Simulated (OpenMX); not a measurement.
```
Cd
1.0
    -1.72000   -1.73471   -1.80816
     1.73307    1.73214   -1.81866
     1.80090   -1.81305    1.80560
Cd
1
Direct
  0.00000 0.00000 0.50000
```

Space group P-1; a structure from a database of computed crystals, not necessarily the ambient phase; changed on purpose from its base cell (cell strained at random at fixed volume); computed pressure about 3 GPa in this cell.

The calculation used Kohn-Sham DFT of a periodic cell, PBE, OpenMX 2013 PBE set (OpenMX).

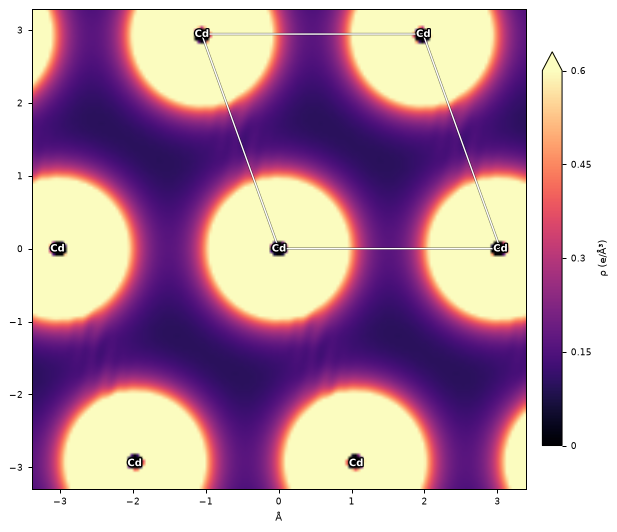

Cd. Valence charge density (pseudo) on the (010) plane of the conventional cell.

In a pseudopotential calculation such maps are meaningful between the atoms, not at the nuclei.

### Read the bonding off the picture.

The section cuts through Cd sites. Cd–Cd (3.04 Å): ρ is about 0.16 e/Å³ halfway. Cd–Cd (3.13 Å): ρ is about 0.13 e/Å³ halfway. Between the atoms the lowest density in this plane is 0.1 e/Å³.

The PBE single point behind this took 23 s on one thread of Arm Neoverse V1. The command was `openmx Cd.dat -nt 1 > Cd.std`. The host was shared with other jobs.
